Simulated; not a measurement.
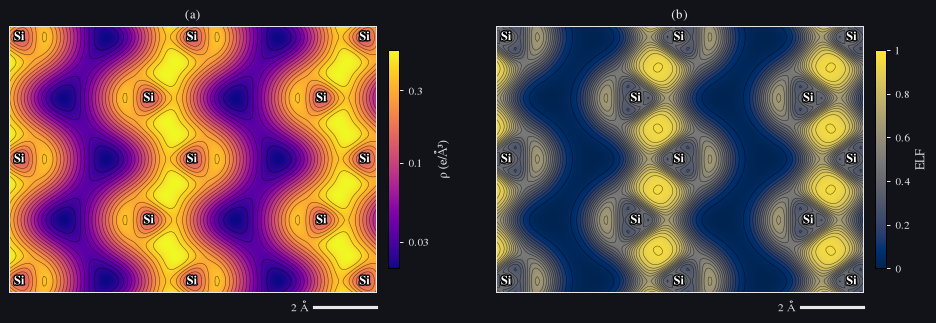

The picture shows: Si. (a) valence pseudo-density; (b) ELF on the (011) plane of the conventional cell.

Space group Fd-3m; changed on purpose from its base cell (mode 4 frozen in at +0.000 Å, equal normal strain along x, y and z +0.0083); computed pressure about −2 GPa in this cell; PAW files of the earlier set (soft_1).

These are results of an electronic-structure code, DFT PBE, scalar-relativistic, plane waves, PAW, not measurements.

Core electrons are frozen (PAW), and the valence fields are smoothed inside the atomic spheres.

```
Si
1.0
     5.51492    0.00000    0.00000
     0.00000    5.51492    0.00000
     0.00000    0.00000    5.51492
Si
8
Direct
  0.00000 0.00000 0.50000
  0.00000 0.50000 0.00000
  0.50000 0.50000 0.50000
  0.50000 0.00000 0.00000
  0.25000 0.25000 0.75000
  0.25000 0.75000 0.25000
  0.75000 0.75000 0.75000
  0.75000 0.25000 0.25000
```

### What does the map show?

- The plane passes through Si nuclei.
- Si–Si (2.39 Å): the density is about 0.55 e/Å³ at the midpoint; the ELF peaks at about 0.95 between the atoms (a covalent bond).
- Between the atoms the lowest density in this plane is 0.02 e/Å³.

### Does the calculation make it a metal, or give it a gap?

It is gapped, with a Kohn–Sham gap of 0.65 eV on the k-point mesh, an upper bound to the gap of this method.

Run time: the PBE single point behind this (4 atoms in its input) took 8.9 s on one thread of Arm Neoverse N1, with a peak memory of 0.32 GiB. Launch command: `dft run input.yaml --threads 1 --pin off --max-ram 2048MiB --backend cpu --events-out ev --progress --plain --runs-dir out`. The host was shared, so the time is rough. The program was a development build.
